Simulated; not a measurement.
**Zn_Al (0) in a 54-atom cell of AlN (F-43m)**

Aim: the structure, spin and electronic states of Zn_Al in AlN (F-43m) with charge 0. The model is a cell of 54 host atoms with 1 Al taken out and 1 Zn put in.

Calculated with an electronic-structure code; plane-wave PAW DFT, r2SCAN; relaxation and single points of a defect supercell.

### 1. The structure

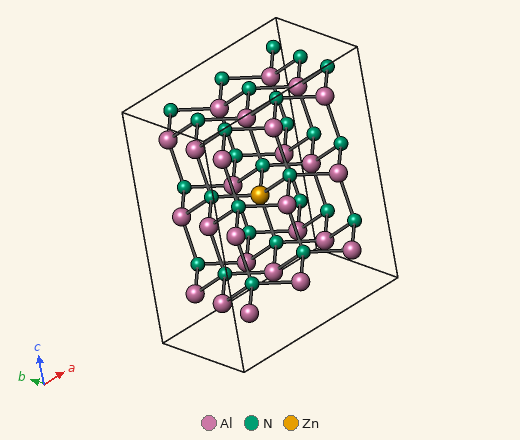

The starting structure, seen slightly off an axis (aluminium pink, nitrogen teal, zinc orange).

The cell holds 54 atoms: 26 Al, 27 N and 1 Zn. Cell: a = 9.269 Å, b = 9.269 Å, c = 9.269 Å, α = 60.0°, β = 60.0°, γ = 60.0°. It derives from AlN (space group F-43m). Nearest the centre at fractional (0.333, 0.667, 0.667): Zn35 at 0.00 Å, N34 at 1.89 Å, N18 at 1.89 Å, N30 at 1.89 Å, N36 at 1.89 Å, Al23 at 3.09 Å, Al31 at 3.09 Å, Al21 at 3.09 Å.

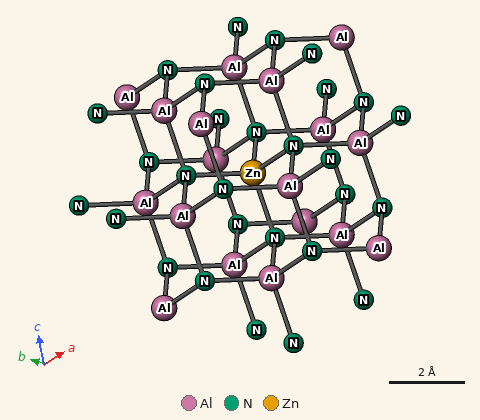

The atoms within 5 Å of the centre.

As a file:

```xyz
54
Lattice="0.0000 6.5542 6.5542 6.5542 0.0000 6.5542 6.5542 6.5542 0.0000" Properties=species:S:1:pos:R:3 pbc="T T T"
Al    0.0000    0.0000    0.0000
N     1.0924    1.0924    1.0924
Al    2.1847    2.1847    0.0000
N     3.2771    3.2771    1.0924
Al    4.3695    4.3695    0.0000
N     5.4618    5.4618    1.0924
Al    2.1847    0.0000    2.1847
N     3.2771    1.0924    3.2771
Al    4.3695    2.1847    2.1847
N     5.4618    3.2771    3.2771
Al    6.5542    4.3695    2.1847
N     7.6466    5.4618    3.2771
Al    4.3695    0.0000    4.3695
N     5.4618    1.0924    5.4618
Al    6.5542    2.1847    4.3695
N     7.6466    3.2771    5.4618
Al    8.7389    4.3695    4.3695
N     9.8313    5.4618    5.4618
Al    0.0000    2.1847    2.1847
N     1.0924    3.2771    3.2771
Al    2.1847    4.3695    2.1847
N     3.2771    5.4618    3.2771
Al    4.3695    6.5542    2.1847
N     5.4618    7.6466    3.2771
Al    2.1847    2.1847    4.3695
N     3.2771    3.2771    5.4618
Al    4.3695    4.3695    4.3695
N     5.4618    5.4618    5.4618
Al    6.5542    6.5542    4.3695
N     7.6466    7.6466    5.4618
Al    4.3695    2.1847    6.5542
N     5.4618    3.2771    7.6466
Al    6.5542    4.3695    6.5542
N     7.6466    5.4618    7.6466
Zn    8.7389    6.5542    6.5542
N     9.8313    7.6466    7.6466
Al    0.0000    4.3695    4.3695
N     1.0924    5.4618    5.4618
Al    2.1847    6.5542    4.3695
N     3.2771    7.6466    5.4618
Al    4.3695    8.7389    4.3695
N     5.4618    9.8313    5.4618
Al    2.1847    4.3695    6.5542
N     3.2771    5.4618    7.6466
Al    4.3695    6.5542    6.5542
N     5.4618    7.6466    7.6466
Al    6.5542    8.7389    6.5542
N     7.6466    9.8313    7.6466
Al    4.3695    4.3695    8.7389
N     5.4618    5.4618    9.8313
Al    6.5542    6.5542    8.7389
N     7.6466    7.6466    9.8313
Al    8.7389    8.7389    8.7389
N     9.8313    9.8313    9.8313
```

Screening for the image-charge correction: ε∞ = 4.64, ε0 = 8.51, computed on the host (DFPT, PBEsol, on the r2SCAN cell), and a cell off the functional's own equilibrium shifts the ionic part.

The cell's shortest repeat is 9.3 Å.

The total moment is held at 1 μB.

### 2. Geometry, r2SCAN

Random displacements of about 0.05 Å break the site symmetry at the start, so that the relaxation can reach a distorted minimum if there is one. Forces are taken at one point at (¼, ¼, ¼). The electron count is odd, so at least one spin is unpaired; this run locks the moment at 1 μB.

File q0_M1.relax/input.yaml:

```yaml
crystal:
  lattice:
    - [0.0, 6.55418986, 6.55418986]
    - [6.55418986, 0.0, 6.55418986]
    - [6.55418986, 6.55418986, 0.0]
  atoms:
    - { symbol: Al, position: [0.0, 0.0, 0.0] }
    - { symbol: "N", position: [0.08333333, 0.08333333, 0.08333333] }
    - { symbol: Al, position: [0.0, 0.0, 0.33333333] }
    - { symbol: "N", position: [0.08333333, 0.08333333, 0.41666667] }
    - { symbol: Al, position: [0.0, 0.0, 0.66666667] }
    - { symbol: "N", position: [0.08333333, 0.08333333, 0.75] }
    - { symbol: Al, position: [0.0, 0.33333333, 0.0] }
    - { symbol: "N", position: [0.08333333, 0.41666667, 0.08333333] }
    - { symbol: Al, position: [0.0, 0.33333333, 0.33333333] }
    - { symbol: "N", position: [0.08333333, 0.41666667, 0.41666667] }
    - { symbol: Al, position: [0.0, 0.33333333, 0.66666667] }
    - { symbol: "N", position: [0.08333333, 0.41666667, 0.75] }
    - { symbol: Al, position: [0.0, 0.66666667, 0.0] }
    - { symbol: "N", position: [0.08333333, 0.75, 0.08333333] }
    - { symbol: Al, position: [0.0, 0.66666667, 0.33333333] }
    - { symbol: "N", position: [0.08333333, 0.75, 0.41666667] }
    - { symbol: Al, position: [0.0, 0.66666667, 0.66666667] }
    - { symbol: "N", position: [0.08333333, 0.75, 0.75] }
    - { symbol: Al, position: [0.33333333, 0.0, 0.0] }
    - { symbol: "N", position: [0.41666667, 0.08333333, 0.08333333] }
    - { symbol: Al, position: [0.33333333, 0.0, 0.33333333] }
    - { symbol: "N", position: [0.41666667, 0.08333333, 0.41666667] }
    - { symbol: Al, position: [0.33333333, 0.0, 0.66666667] }
    - { symbol: "N", position: [0.41666667, 0.08333333, 0.75] }
    - { symbol: Al, position: [0.33333333, 0.33333333, 0.0] }
    - { symbol: "N", position: [0.41666667, 0.41666667, 0.08333333] }
    - { symbol: Al, position: [0.33333333, 0.33333333, 0.33333333] }
    - { symbol: "N", position: [0.41666667, 0.41666667, 0.41666667] }
    - { symbol: Al, position: [0.33333333, 0.33333333, 0.66666667] }
    - { symbol: "N", position: [0.41666667, 0.41666667, 0.75] }
    - { symbol: Al, position: [0.33333333, 0.66666667, 0.0] }
    - { symbol: "N", position: [0.41666667, 0.75, 0.08333333] }
    - { symbol: Al, position: [0.33333333, 0.66666667, 0.33333333] }
    - { symbol: "N", position: [0.41666667, 0.75, 0.41666667] }
    - { symbol: Zn, position: [0.33333333, 0.66666667, 0.66666667] }
    - { symbol: "N", position: [0.41666667, 0.75, 0.75] }
    - { symbol: Al, position: [0.66666667, 0.0, 0.0] }
    - { symbol: "N", position: [0.75, 0.08333333, 0.08333333] }
    - { symbol: Al, position: [0.66666667, 0.0, 0.33333333] }
    - { symbol: "N", position: [0.75, 0.08333333, 0.41666667] }
    - { symbol: Al, position: [0.66666667, 0.0, 0.66666667] }
    - { symbol: "N", position: [0.75, 0.08333333, 0.75] }
    - { symbol: Al, position: [0.66666667, 0.33333333, 0.0] }
    - { symbol: "N", position: [0.75, 0.41666667, 0.08333333] }
    - { symbol: Al, position: [0.66666667, 0.33333333, 0.33333333] }
    - { symbol: "N", position: [0.75, 0.41666667, 0.41666667] }
    - { symbol: Al, position: [0.66666667, 0.33333333, 0.66666667] }
    - { symbol: "N", position: [0.75, 0.41666667, 0.75] }
    - { symbol: Al, position: [0.66666667, 0.66666667, 0.0] }
    - { symbol: "N", position: [0.75, 0.75, 0.08333333] }
    - { symbol: Al, position: [0.66666667, 0.66666667, 0.33333333] }
    - { symbol: "N", position: [0.75, 0.75, 0.41666667] }
    - { symbol: Al, position: [0.66666667, 0.66666667, 0.66666667] }
    - { symbol: "N", position: [0.75, 0.75, 0.75] }
  host:
    repeats: [3, 3, 3]
    atoms:
      - { symbol: Al, position: [0.0, 0.0, 0.0] }
      - { symbol: "N", position: [0.25, 0.25, 0.25] }
basis:
  ecutwfc: 500
  xc_grid: 2
hamiltonian:
  xc: r2scan
  pseudopotentials: { kind: paw, paw: { folder: soft_1 } }
kpoints:
  mp_grid: { grid: [1, 1, 1], shift: [0.25, 0.25, 0.25] }
magnetization:
  spin_polarized: true
  initial_magnetization: 1
  spin_locking: { lock_magnetization: hard }
scf:
  occupations: { method: fixed }
  max_iter: 100
output:
  forces: true
  charged_corrections:
    epsilon: 4.64
    static_epsilon: 8.51
    defect_position: [0.333333, 0.666667, 0.666667]
relax:
  f_tol: 0.02
  max_steps: 80
  random_displacement: { amplitude: 0.05, seed: 404 }
checkpoint:
  write: "../q0_M1.relax.run"
  compress: false
  write_wavefunctions: true
  write_every: 100000
```

Started as:

```
> dft run input.yaml --threads 4 --pin off --max-ram 7536MiB --backend cpu --events-out ev --progress --plain --runs-dir out
```

Numbers of over 12 decimals in the logs are rounded to 6 here.

What it wrote:

```text
[... repeated set-up lines and file paths are left out, and long positions are rounded to six places ...]
Warning: This run holds its total moment fixed (magnetization.spin_locking.lock_magnetization: hard) and mixes its density by anderson or broyden (scf.mixing.algorithm, typed or taken by auto). [...]
Engine: dft, aarch64-unknown-linux-gnu
Pseudopotentials: kind: paw
Pseudopotential: Al, paw, valence charge 3, recommended cutoff 500 eV (meta_gga), soft_1/Al.paw
Pseudopotential: N, paw, valence charge 5, recommended cutoff 500 eV (meta_gga), soft_1/N.paw
Pseudopotential: Zn, paw, valence charge 12, recommended cutoff 500 eV (meta_gga), soft_1/Zn.paw
Functional definition: r2SCAN
  parameter k0 = 0.174
  parameter k1 = 0.065
  parameter a1 = 4.9479
  exchange = r2scan_x(k0 = k0, k1 = k1, a1 = a1)
  correlation = r2scan_c
Crystal: 54 atoms, lattice volume = 563.102 Å³
Basis set: ecut = 500 eV, 14331 PW (Γ), exchange–correlation on 144×144×144 points (8 copies of the dense FFT grid, shifted against one another)
Bands: 167, of which v1, the nominal top of the filled ones, is band 113 counted from 1 (112 counted from 0)
Symmetry: 1 space group operations
k-points: 1
Non-local potential: Al, projectors of the file, l = 0: 2, l = 1: 2, l = 2: 1
Non-local potential: N, projectors of the file, l = 0: 2, l = 1: 2, l = 2: 1
Non-local potential: Zn, projectors of the file, l = 0: 2, l = 1: 2, l = 2: 3, l = 3: 1
PAW form: soft (Blöchl's): semilocal exchange-correlation on the pseudo side does not see the compensation charge
PAW frozen core: Al, regenerated for the run's functional (the file was generated under x = pbe(κ = 0.804, μ = 0.219515), c = pbe(β = 0.066725))
PAW frozen core: N, regenerated for the run's functional (the file was generated under x = pbe(κ = 0.804, μ = 0.219515), c = pbe(β = 0.066725))
PAW frozen core: Zn, regenerated for the run's functional (the file was generated under x = pbe(κ = 0.804, μ = 0.219515), c = pbe(β = 0.066725))
PAW one-centre angular grid: Al, 302 points (default); XC on 160 Gauss nodes
PAW one-centre angular grid: N, 302 points (default); XC on 160 Gauss nodes
PAW one-centre angular grid: Zn, 590 points (default); XC on 160 Gauss nodes
Initial density: superposition of atomic densities (chi_scale 0.1, normalization cell, long waves kept (reshape's long-wave potential 0.24 eV rms))
Starting moments: Σ|m| = 1 μB on 54 of 54 sites
Initial wavefunctions: pseudopotential atomic-orbital guess
Functional: x = r2scan, c = r2scan; τ floored in thin density (d = 2e-4 eV/Å³)
SCF iter   1: F=—  HF=-27871.942546 eV  |F-HF|=—  |Δ(HF+E_count)|=         —  Δρ=6.87e-2 (↑6.87e-2 ↓6.72e-2)  dr2=1.26e2  dr2_τ=3.59e0  dr2_m=1.39e-1  M=1.000 μB ∫|m|=1.009 μB  β_m=1.20  ethr=3.10e-3  ⟨swp⟩=5.0  Hψ=1086  notcnv=0  defer=100
preconditioner: auto → Resta (q_TF=auto, 2.341 Å⁻¹)  ε∞=3.4  [insulator: Δε(μ)=0.078 eV  Ē_g=15.255 eV  n_scr=112 (ndim 8)  ℏωp=23.5 eV  f_vac=0.000  ε∞_Penn≈3.4]
spin=Collinear: Resta preconditioning applied to the charge; magnetization (m = ρ↑ − ρ↓) channel mixes plain (no charge-response kernel on spin).
SCF iter   2: F=—  HF=-27847.402084 eV  |F-HF|=—  |Δ(HF+E_count)|=    2.45e1  Δρ=3.55e-2 (↑3.55e-2 ↓3.55e-2)  dr2=3.49e1  dr2_τ=2.67e-1  dr2_m=8.53e-3  M=1.000 μB ∫|m|=1.153 μB  β_m=1.20  ethr=3.10e-3  ⟨swp⟩=3.0  Hψ=590  notcnv=0  defer=103  κ⁻¹=1.0e0(r=1)
SCF iter   3: F=—  HF=-27843.500281 eV  |F-HF|=—  |Δ(HF+E_count)|=    3.90e0  Δρ=1.77e-2 (↑1.77e-2 ↓1.76e-2)  dr2=4.34e0  dr2_τ=4.71e-2  dr2_m=5.24e-3  M=1.000 μB ∫|m|=1.179 μB  β_m=1.20  ethr=3.10e-3  ⟨swp⟩=3.0  Hψ=587  notcnv=0  defer=102  κ⁻¹=6.1e-2(r=2)
SCF iter   4: F=—  HF=-27844.023332 eV  |F-HF|=—  |Δ(HF+E_count)|=   5.23e-1  Δρ=1.18e-2 (↑1.18e-2 ↓1.18e-2)  dr2=1.58e0  dr2_τ=2.29e-2  dr2_m=2.30e-4  M=1.000 μB ∫|m|=1.166 μB  β_m=1.20  ethr=1.93e-3  ⟨swp⟩=2.0  Hψ=296  notcnv=0  defer=105  κ⁻¹=6.1e-3(r=3)
SCF iter   5: F=—  HF=-27844.221757 eV  |F-HF|=—  |Δ(HF+E_count)|=   1.98e-1  Δρ=1.97e-3 (↑1.62e-3 ↓1.97e-3)  dr2=4.14e-2  dr2_τ=1.11e-3  dr2_m=2.16e-3  M=1.000 μB ∫|m|=1.158 μB  β_m=1.20  ethr=7.01e-4  ⟨swp⟩=2.0  Hψ=411  notcnv=0  defer=102  κ⁻¹=3.7e-4(r=4)
SCF iter   6: F=—  HF=-27844.224872 eV  |F-HF|=—  |Δ(HF+E_count)|=   3.12e-3  Δρ=1.35e-3 (↑1.19e-3 ↓1.35e-3)  dr2=2.23e-2  dr2_τ=2.89e-4  dr2_m=3.47e-4  M=1.000 μB ∫|m|=1.159 μB  β_m=1.20  ethr=1.84e-5  ⟨swp⟩=2.0  Hψ=465  notcnv=0  defer=105  κ⁻¹=9.7e-5(r=5)
SCF iter   7: F=—  HF=-27844.224733 eV  |F-HF|=—  |Δ(HF+E_count)|=   1.39e-4  Δρ=6.88e-4 (↑6.75e-4 ↓6.88e-4)  dr2=5.71e-3  dr2_τ=9.35e-5  dr2_m=3.23e-5  M=1.000 μB ∫|m|=1.160 μB  β_m=1.20  ethr=9.90e-6  ⟨swp⟩=2.5  Hψ=450  notcnv=0  defer=105  κ⁻¹=2.4e-5(r=6)
SCF iter   8: F=—  HF=-27844.224684 eV  |F-HF|=—  |Δ(HF+E_count)|=   4.91e-5  Δρ=3.79e-4 (↑3.19e-4 ↓3.79e-4)  dr2=1.60e-3  dr2_τ=2.53e-5  dr2_m=1.33e-4  M=1.000 μB ∫|m|=1.161 μB  β_m=1.20  ethr=2.54e-6  ⟨swp⟩=2.0  Hψ=408  notcnv=0  defer=105  κ⁻¹=1.1e-5(r=7)
SCF iter   9: F=—  HF=-27844.225000 eV  |F-HF|=—  |Δ(HF+E_count)|=   3.16e-4  Δρ=3.34e-4 (↑1.75e-4 ↓3.34e-4)  dr2=1.19e-3  dr2_τ=1.14e-5  dr2_m=9.36e-5  M=1.000 μB ∫|m|=1.161 μB  β_m=1.20  ethr=7.09e-7  ⟨swp⟩=2.0  Hψ=437  notcnv=0  defer=105  κ⁻¹=2.6e-6(r=8)
[...]
relax step   3: F+E_penalty+E_count = -27845.87849808 eV  Δ(F+E_penalty+E_count) = -3.772e-1 eV  max|allowed force component| = 9.152e-1 eV/Å  Δτ_max = 0.2000 Å  (9 SCF iters, dr2 threshold 1.00e-4 eV, accepted)
relax step   4: F+E_penalty+E_count = -27846.03874222 eV  Δ(F+E_penalty+E_count) = -1.602e-1 eV  max|allowed force component| = 9.684e-2 eV/Å  Δτ_max = 0.1448 Å  (8 SCF iters, dr2 threshold 1.00e-4 eV, accepted)
relax step   5: F+E_penalty+E_count = -27846.04336854 eV  Δ(F+E_penalty+E_count) = -4.626e-3 eV  max|allowed force component| = 4.728e-2 eV/Å  Δτ_max = 0.0089 Å  (9 SCF iters, dr2 threshold 5.86e-7 eV, accepted)
relax step   6: F+E_penalty+E_count = -27846.04439924 eV  Δ(F+E_penalty+E_count) = -1.031e-3 eV  max|allowed force component| = 2.395e-2 eV/Å  Δτ_max = 0.0071 Å  (9 SCF iters, accepted)
[...]
relax step   7: F+E_penalty+E_count = -27846.04458922 eV  Δ(F+E_penalty+E_count) = -1.900e-4 eV  max|allowed force component| = 7.945e-3 eV/Å  Δτ_max = 0.0023 Å  (9 SCF iters, accepted)
NSCF: frozen V_eff on 1 k-points
the band table was solved once a step of the walk had ended and its energy, with any forces and stress, was formed, with the checks that follow a solve (1912 applications of the Hamiltonian). They found nothing against the state; [...]
iter 1 solved again at ethr=2.93e-12 eV; its pass at ethr=3.10e-3 eV (dr2=6.59e-9 eV) is discarded
SCF iter   1: F=—  HF=-27846.044589 eV  |F-HF|=—  |Δ(HF+E_count)|=         —  Δρ=6.80e-7 (↑5.92e-7 ↓6.80e-7)  dr2=6.52e-9  dr2_τ=6.25e-11  dr2_m=9.38e-11  M=1.000 μB ∫|m|=1.178 μB  β_m=1.20  ethr=2.93e-12  ⟨swp⟩=1.0  Hψ=934  notcnv=0
SCF iter   2: F=-27846.044589 eV  HF=-27846.044589 eV  |F-HF|=1.10e-9  |Δ(HF+E_count)|=  9.02e-10  Δρ=4.90e-7 (↑4.56e-7 ↓4.90e-7)  dr2=3.51e-9  dr2_τ=2.65e-11  dr2_m=1.75e-11  M=1.000 μB ∫|m|=1.178 μB  ethr=2.90e-12  ⟨swp⟩=2.0  Hψ=550  notcnv=0
SCF 8 converged in 2 iterations: F = -27846.044589 eV  dr2 = 3.51e-9
NSCF: frozen V_eff on 1 k-points
the band table was solved once a step of the walk had ended and its energy, with any forces and stress, was formed, with the checks that follow a solve (1324 applications of the Hamiltonian). They found nothing against the state; [...]
SCF converged after 2 iterations
Stability not checked: this state was not tested for a lower state beside it, because the mixer in use, unlike msr1, does not test its closes by its own steps (another_mixer; see scf.mixing.algorithm and scf.lower_state_search)
Magnetization: 1.0000 μB (113.0000 up, 112.0000 down)
Absolute magnetization: 1.1847 μB (∫|ρ↑−ρ↓|, with the PAW one-centre terms)
Spin contamination: 0.0063 ħ² per cell (⟨S²⟩ above its minimum at these occupations)
Per-site moments (μB) at R_I (Å): [(1.6107149817628305e-5, 0.779844), (0.000483298, 0.779480), (1.5282025713897929e-6, 0.779480), [... 51 left out ...]
Free energy (F): -27846.044589 eV
Harris-Foulkes:  -27846.044589 eV  (|F-HF|=1.10e-9)
Internal energy: -27846.044589 eV  (E = F + TS)
E sigma→0 (E₀):  -27846.044589 eV
Fermi energy:    7.222656 (↑ 7.084395, ↓ 7.222656) eV
--- Per-component energies (eV) ---
  E_band       = 345.846589
  E_kinetic    = 4386.724247
  E_local      = -8102.864713  (includes V_loc(G=0)·N_el)
  E_nonlocal   = 1994.079099
  E_hartree    = 3096.296639
  E_xc         = -2632.648992
  E_vxc        = -3199.182232  (∫ρ·V_xc dr)
  E_paw        = -17775.499816  (= ΣΔE_a)
  E_vpaw       = -1096.195552  (= ΣTr[D̂ρ^β])
  E_aug_tail   = -0.000100  (compensation charges beyond the density's cutoff)
  E_vtau       = 170.692455  (kinetic-family band-sum trace: ∫τ·v_τ [+ j·A + Jᵃ·Aᵃ] dr)
  E_ewald      = -8809.587277
  E_core_change = -2.543677  (= ΣΔE_core)
  E_smearing   = -0.000000  (= −TS)
  E_closure    = -0.000000  (closes the sum)
  Σ components = -27846.044589   (vs F -27846.044589, Δ=0.00e0)
--- Forces (eV/Å), atoms counted from 1 ---
  atom   1  Al     0.00125654     0.00363420     0.00009927
  atom   2  N     -0.00101509    -0.00233651     0.00072866
  [... 2 atoms left out ...]
  atom   5  Al     0.00022009     0.00304799     0.00093457
  [... 12 atoms left out ...]
  atom  18  N     -0.00054666     0.00242050     0.00086385
  [... 4 atoms left out ...]
  atom  23  Al     0.00428570    -0.00036937     0.00046584
  [... 1 atom left out ...]
  atom  25  Al     0.00371938     0.00041431    -0.00191934
  [... 4 atoms left out ...]
  atom  30  N      0.00052919    -0.00328527    -0.00321730
  atom  31  Al     0.00641574    -0.00263393    -0.00439208
  [... 2 atoms left out ...]
  atom  34  N      0.00409027     0.00331036    -0.00210720
  atom  35  Zn    -0.00325164     0.00154566     0.00274640
  atom  36  N      0.00232086    -0.00045218    -0.00051342
  [... 16 atoms left out ...]
  atom  53  Al    -0.00352963    -0.00432680     0.00646463
  [... 1 atom left out ...]
  max |Σ_I F_I| component: 9.90e-3 eV/Å
--- Band table (eV) ---
  k-point 0 ↑: bands = ["-8.8981", "-8.1781", "-7.8687", "-7.7389", [... 159 left out ...] "18.0032", "18.0292", "18.7275", "18.9143"]
  k-point 0 ↓: bands = ["-8.8416", "-8.1048", "-7.7048", "-7.6970", [... 159 left out ...] "18.0357", "18.0710", "18.7340", "18.9217"]
--- Relaxed structure (7 steps of the walk, 7 accepted, 0 SCFs on fresh bases) ---
  F+E_penalty+E_count = -27846.04458922 eV   max|allowed force component| = 7.945e-3 eV/Å
  atoms:
    - { symbol: Al, position: [0.001046, -0.000653, -0.000568] }
    - { symbol: N, position: [0.084597, 0.082850, 0.082984] }
    [... 2 atoms left out ...]
    - { symbol: Al, position: [0.001129, 0.004466, 0.663298] }
    [... 12 atoms left out ...]
    - { symbol: N, position: [0.064009, 0.755784, 0.755810] }
    [... 4 atoms left out ...]
    - { symbol: Al, position: [0.335026, -0.000554, 0.666293] }
    [... 1 atom left out ...]
    - { symbol: Al, position: [0.334479, 0.331273, 0.000908] }
    [... 4 atoms left out ...]
    - { symbol: N, position: [0.419268, 0.402716, 0.755822] }
    - { symbol: Al, position: [0.335078, 0.666180, -0.000479] }
    [... 2 atoms left out ...]
    - { symbol: N, position: [0.419245, 0.755788, 0.402691] }
    - { symbol: Zn, position: [0.343054, 0.663818, 0.663901] }
    - { symbol: N, position: [0.421011, 0.754868, 0.754949] }
    [... 16 atoms left out ...]
    - { symbol: Al, position: [0.666304, 0.666859, 0.667049] }
    [... 1 atom left out ...]
```

Wall time 2.5 min (4 threads of Arm Neoverse V1, shared host); peak memory 1.9 GiB.

(Continued in part 2 of 2.)

[Logs are printed without paths, hosts, clocks, repeated set-up lines and the standing remarks that a program may print on its own settings, such as how far it seeks lower states.]

[Hosts, paths, dates, database ids (printed as entryN), source tags and the programs' standing remarks are cut or masked in the printed files.]

[A defect's name tells the site on which it was built; relaxed atoms can leave that site.]

[For some hosts the program warned that the k-mesh of the response run may be too coarse for force constants and the static dielectric constant; such warnings are not shown here.]
